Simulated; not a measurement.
## TaN (Fm-3m): energy less the reference against strain, fitted and tested on a withheld row

System: TaN (Fm-3m), 1 N and 1 Ta in the cell. From the study “TaN (Fm-3m): modes against biaxial strain in the (001) plane”.

Method: DFT PBEsol, scalar-relativistic, plane waves, PAW; PAW set soft_1. Settings shared by all rows: cutoff 420 eV, 16×16×16 k-mesh. Spin-orbit coupling is left out, which can matter for the heavy elements here. The PAW files were made for PBE; the program adapts parts of them to the functional of the run, but their partial waves stay those of PBE, an approximation that was not tested in this session. Only the zone centre was solved, so an instability at another wavevector cannot show here.

Stress is positive in compression; energies are extrapolated to zero smearing, and E0 is that at rest; the edges not held and the atoms are relaxed in each cell; all runs use 16×16×16 k points and Methfessel-Paxton smearing of 0.2 eV.

Computed values, one withheld:

```tsv
strain (%)	energy less the reference (meV/atom)
-4	?
-3	55.5
-2	23.7
-1	5.6
0	0.0
1	5.1
2	19.9
3	44.0
4	76.2
```

What energy less the reference should the row at strain = -4 % hold? Fit a suitable law to the other rows.

**Law.** Counted from rest, the energy starts with the square of the strain, and a cubic term holds the first anharmonic part. In symbols, E = c2 x² + c3 x³, x in %, with energy less the reference in meV/atom.

**Fit.** Least squares on 7 rows gives c2 = 5.5425 and c3 = -0.20058.

```tsv
strain (%)	computed	fit	computed − fit
-3	55.5	55.30	0.20
-2	23.7	23.77	-0.07
-1	5.6	5.74	-0.14
1	5.1	5.34	-0.24
2	19.9	20.57	-0.67
3	44.0	44.47	-0.47
4	76.2	75.84	0.36
```

The cubic term is negative, so stretching costs less than compression of the same size.

**Prediction.** At strain = -4 % the law predicts 101.52 meV/atom. The computed value is 102.2 meV/atom, 0.68 above the prediction. The row lies beyond the fitted rows, so this is an extrapolation. The miss is 1.9 times the rms residual of the fit, 0.36.

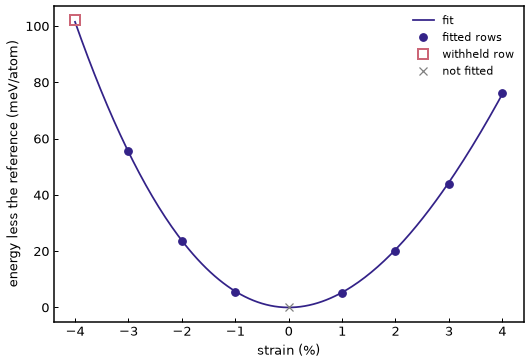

The rows, the fitted law and the withheld row.

Wall times in the study that this comes from, which may hold more runs than are used here (PBEsol, TaN, 2 atoms, k-mesh 16×16×16, cutoff 420 eV), all on 4 threads of Intel Xeon Platinum 8488C (Sapphire Rapids), shared host:

| run | runs | wall time |
| --- | --- | --- |
| cell relaxation | 10 | 1.5 to 8 s each |
| DFPT phonons | 9 | 6.2 to 16 s each |

[Logs are printed without paths, hosts, clocks, repeated set-up lines and the standing remarks that a program may print on its own settings, such as how far it seeks lower states.]

[Hosts, paths, dates, database ids (printed as entryN), source tags and the programs' standing remarks are cut or masked in the printed files.]
